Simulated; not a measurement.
# C₂H₄O₂S: a spread of methods and bases, part 2 of 2

Gaussian basis; the settings change from run to run.

### Step 9. B2GP-PLYP/aug-pcseg-2

This run has multiplicity 3.

File in.yaml:

```yaml
crystal:
  periodic: [false, false, false]
  atoms:
    - {symbol: O, position_ang: [-0.604143, 1.389434, -0.287983]}
    - {symbol: C, position_ang: [-0.144105, 0.450119, 0.304419]}
    - {symbol: S, position_ang: [0.087705, 0.401162, 2.059962]}
    - {symbol: C, position_ang: [0.291909, -0.802535, -0.421644]}
    - {symbol: O, position_ang: [0.046043, -0.699948, -1.784257]}
    - {symbol: H, position_ang: [-0.388986, 1.642547, 2.245650]}
    - {symbol: H, position_ang: [1.361509, -0.954739, -0.218006]}
    - {symbol: H, position_ang: [-0.242999, -1.657630, 0.013422]}
    - {symbol: H, position_ang: [-0.318533, 0.185292, -1.928761]}
basis:
  gaussian: {orbitals: aug-pcseg-2}
magnetization: {spin_polarized: true, initial_magnetization: 2}
hamiltonian: {xc: {name: B2GP-PLYP}}
output: {forces: true}
```

Run with:

```console
dft run in.yaml --threads 2 --pin off --events-out ev --progress --plain --max-ram 4352MiB
```

Standard output:

```text
Functional definition: B2GP-PLYP
  name "B2GP-PLYP"
  cite "Karton, Tarnopolsky, Lamère, Schatz & Martin, J. Phys. Chem. A 112, 12868 (2008) doi:10.1021/jp801805p"
  cite "Becke, Phys. Rev. A 38, 3098 (1988) doi:10.1103/PhysRevA.38.3098"
  cite "Lee, Yang & Parr, Phys. Rev. B 37, 785 (1988) doi:10.1103/PhysRevB.37.785"
  parameter a = 0.65
  parameter c = 0.36
  exchange = (1 - a)*b88_x + a*exact_x
  correlation = (1 - c)*lyp_c + c*(mp2_os + mp2_ss)
2031 factors; integrals over basis functions are off by at most 9.1e-4 eV
mean field evaluation 1: about -17037.0119 eV, gradient 4.2e1 eV
mean field evaluation 2: about -17037.1858 eV, gradient 4.2e1 eV
mean field evaluation 4: about -17042.9776 eV, gradient 2.0e1 eV
mean field evaluation 8: about -17045.0260 eV, gradient 1.1e0 eV
mean field evaluation 16: about -17045.1076 eV, gradient 1.3e-1 eV
mean field evaluation 32: about -17045.9140 eV, gradient 5.1e-1 eV
mean field -17045.92470856 eV, -626.4261788967 hartree, gradient 2.5e-6 eV, S^2 2.017240; 4 other end points of the search recorded, 0 dependent functions left out
9 core orbitals not correlated: weight in the atoms' cores, before any rotation towards them, 1.000 or more for the frozen orbitals, at most 0.000 for the correlated occupied ones
reference -17045.92485639 eV, -626.4261843295 hartree; 16, 14 occupied and 301, 303 virtual orbitals, 2031 factors
second order -28.76029168 eV of doubles, -0.00000000 eV of singles
the calculation of the forces begins
Total energy: -17056.27856139 eV, -626.8066759704 hartree
Atom 0 at    -0.604143     1.389434    -0.287983 Å, force    -2.518802     5.353357    -2.725761 eV/Å
Atom 1 at    -0.144105     0.450119     0.304419 Å, force     2.485662    -5.244481     3.234044 eV/Å
Atom 2 at     0.087705     0.401162     2.059962 Å, force    -0.241172     0.581677     0.012013 eV/Å
Atom 3 at     0.291909    -0.802535    -0.421644 Å, force     0.332734    -0.402568     0.665453 eV/Å
Atom 4 at     0.046043    -0.699948    -1.784257 Å, force    -0.333364     0.588583    -0.600479 eV/Å
Atom 5 at    -0.388986     1.642547     2.245650 Å, force     0.090119    -0.150721     0.188623 eV/Å
Atom 6 at     1.361509    -0.954739    -0.218006 Å, force    -0.075350    -0.027117    -0.191924 eV/Å
Atom 7 at    -0.242999    -1.657630     0.013422 Å, force     0.014759     0.042673    -0.180617 eV/Å
Atom 8 at    -0.318533     0.185292    -1.928761 Å, force     0.245412    -0.741403    -0.401353 eV/Å
Dipole moment:    -0.004468     0.131674     0.293490 e Å
```

Run time: 2.9 min. Hardware: 2 threads of Arm Neoverse V2, shared host; peak memory 2 GiB.

Largest force 6.644 eV/Å, dipole 1.55 D, ⟨S²⟩ 2.017.

### Step 10. wB97M-V/aug-pcseg-2

Set apart from the defaults: atoms shaken by 0.15 Å, a grid of angular degree 11, the search for lower states set to light.

File in.yaml:

```yaml
crystal:
  periodic: [false, false, false]
  atoms:
    - {symbol: O, position_ang: [-0.657625, 1.387774, -0.280912]}
    - {symbol: C, position_ang: [-0.039326, 0.514108, 0.441954]}
    - {symbol: S, position_ang: [-0.141868, 0.143784, 1.918713]}
    - {symbol: C, position_ang: [0.307096, -1.017769, -0.481769]}
    - {symbol: O, position_ang: [0.086794, -0.827181, -1.917259]}
    - {symbol: H, position_ang: [-0.534133, 1.792729, 2.482045]}
    - {symbol: H, position_ang: [1.574477, -0.979562, -0.484953]}
    - {symbol: H, position_ang: [-0.075743, -1.648400, 0.174515]}
    - {symbol: H, position_ang: [-0.197004, 0.018029, -2.053561]}
basis:
  gaussian: {orbitals: aug-pcseg-2, final_grid: {core_spheres: 5, valence_spheres: 4, degree: 11}}
hamiltonian: {xc: {name: wB97M-V}}
scf: {lower_state_search: light}
```

Launched as before.

Standard output:

```text
Functional definition: wB97M-V
  name "wB97M-V"
  cite "Mardirossian & Head-Gordon, J. Chem. Phys. 144, 214110 (2016) doi:10.1063/1.4952647"
  cite "Becke, J. Chem. Phys. 107, 8554 (1997) doi:10.1063/1.475007"
  cite "Vydrov & Van Voorhis, J. Chem. Phys. 133, 244103 (2010) doi:10.1063/1.3521275"
  # Of w^i u^j: cxij and so on, Table III.
  parameter omega = 0.3/bohr
  parameter cx = 0.15
  parameter cx01 = 1.007
  parameter cx10 = 0.259
  parameter css00 = 0.443
  parameter css04 = -1.437
  parameter css10 = -4.535
  parameter css20 = -3.390
  parameter css43 = 4.278
  parameter cos00 = 1.000
  parameter cos10 = 1.358
  parameter cos20 = 2.924
  parameter cos21 = -8.812
  parameter cos60 = -1.390
  parameter cos61 = 9.142
  parameter b = 6.0
  parameter c = 0.01
  gx(w, u) = 1 - cx + cx01*u + cx10*w
  gss(w, u) = css00 + css04*u^4 + css10*w + css20*w^2 + css43*w^4*u^3
  gos(w, u) = cos00 + cos10*w + (cos20 + cos21*u)*w^2 + (cos60 + cos61*u)*w^6
  exchange = spin_sum(e_x_unif_sr(omega)*gx(b97_w, b97_u_x)) + cx*exact_x_sr(omega) + exact_x_lr(omega)
  correlation = spin_sum(e_c_pw_mod_same_spin*gss(b97_w, b97_u_same))
      + integral(e_c_pw_mod_opposite_spin*gos(b97_w_opposite, b97_u_opposite)) + vv10(b, c)
1368 factors; their error is unknown
584 factors; integrals over basis functions are off by at most 3.5e-5 eV
mean field evaluation 1: about -17056.2059 eV, gradient 6.2e1 eV
mean field evaluation 2: about -17043.0865 eV, gradient 1.0e2 eV
mean field evaluation 4: about -17063.9582 eV, gradient 7.1e0 eV
mean field evaluation 8: about -17064.0592 eV, gradient 9.4e-1 eV
mean field evaluation 16: about -17064.0646 eV, gradient 3.3e-3 eV
mean field -17064.06462268 eV, -627.0928084450 hartree, gradient 3.9e-5 eV, S^2 0.000000; 0 other end points of the search recorded, 0 dependent functions left out
reference -17064.06471531 eV, -627.0928118491 hartree; 24, 24 occupied and 302, 302 virtual orbitals, 1368 factors
Total energy: -17064.06471531 eV, -627.0928118491 hartree
```

Run time: 13 s. Hardware: 2 threads of Arm Neoverse V2, shared host; peak memory 1 GiB.

### Step 11. The runs in one table

```
                level  charge  multiplicity  geometry  functions  energy (eV)     time
  CAM-B3LYP/def2-SVPD       0             1   relaxed        145   -17058.776    3.7 s
PBE-QIDH/x2c-TZVPPall       0             1    scaled        222   -17088.623    6.5 s
    wB97X-V/def2-TZVP       0             1   relaxed        185   -17067.692     56 s
     wB97/def2-mTZVPP      -1             2    shaken        133   -17067.897     10 s
 PBE-QIDH/aug-pcseg-2       0             1    shaken        326   -17049.664     41 s
   PBE0-DH/cc-pVTZ-DK       1             2   relaxed        210   -17082.743     60 s
   wB97X-V/def2-TZVPD       0             3   relaxed        236   -17063.202     30 s
B2GP-PLYP/aug-pcseg-2       0             3   relaxed        326   -17056.279  2.9 min
  wB97M-V/aug-pcseg-2       0             1    shaken        326   -17064.065     13 s
```

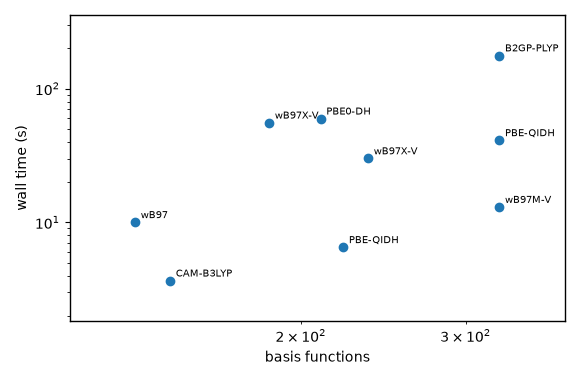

Wall time against the number of basis functions (shared host).

### Step 12. What came out

This closing draws on all 2 parts.

| quantity | value |
| --- | --- |
| runs | 9 |
| quickest | CAM-B3LYP/def2-SVPD, 3.7 s |
| slowest | B2GP-PLYP/aug-pcseg-2, 2.9 min |
| spread of total energies, same state and geometry | 8.9 eV |

**Reading.** Run time spans a factor of 48, from CAM-B3LYP/def2-SVPD to B2GP-PLYP/aug-pcseg-2. The jobs differ in tasks and options as well as level. Total energies at one charge and spin differ by 9 eV between levels, so only differences within one level mean anything. At the PBE0-D4/def2-TZVP geometry and in the same state, runs without warnings or point charges leave forces up to 0.33 eV/Å (wB97X-V/def2-TZVP), against 24.6 eV/Å where the atoms were moved.
